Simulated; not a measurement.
# Relaxation around Zn on the Cd site in Cd₂P₃I

Zn on the Cd site in Cd₂P₃I, a crystal with space group C2/c: neutral, in a supercell of 24 atoms. The atoms were relaxed with PBEsol.

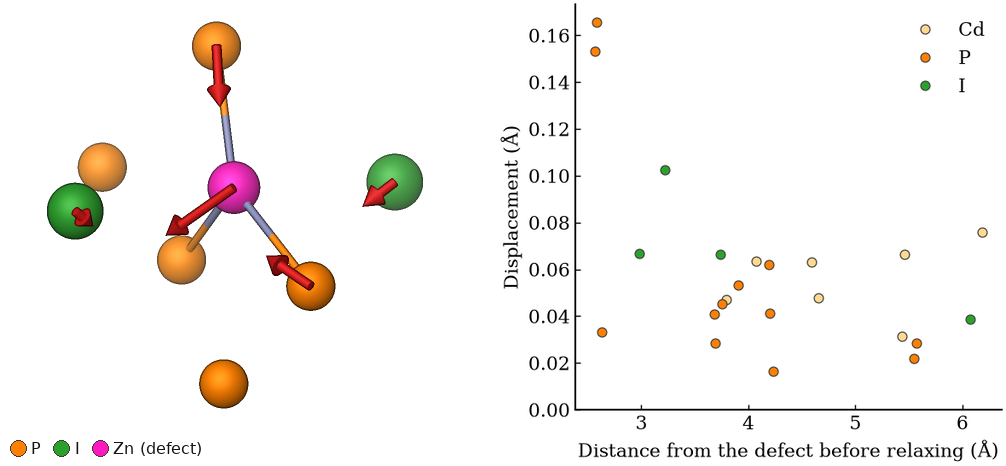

Left: the surroundings of the defect before relaxing, with arrows 7 times as long as the displacements. Right: how far each other atom moves.

The nearest neighbours of the Zn atom are three P. Their distance from it shrinks from 2.59 to 2.46 Å on average. Zn itself leaves the site's centre by 0.22 Å. The largest displacement of another atom is 0.17 Å; beyond 3.7 Å, half the shortest distance between a defect and its periodic image, no atom moves by more than 0.08 Å.

Cost of the run (relaxation of atoms, PBEsol, ZnCd7P12I4, 24 atoms, k-mesh 1×1×1, cutoff 420 eV): 18 s of wall time on 8 threads of Arm Neoverse V1, shared host.
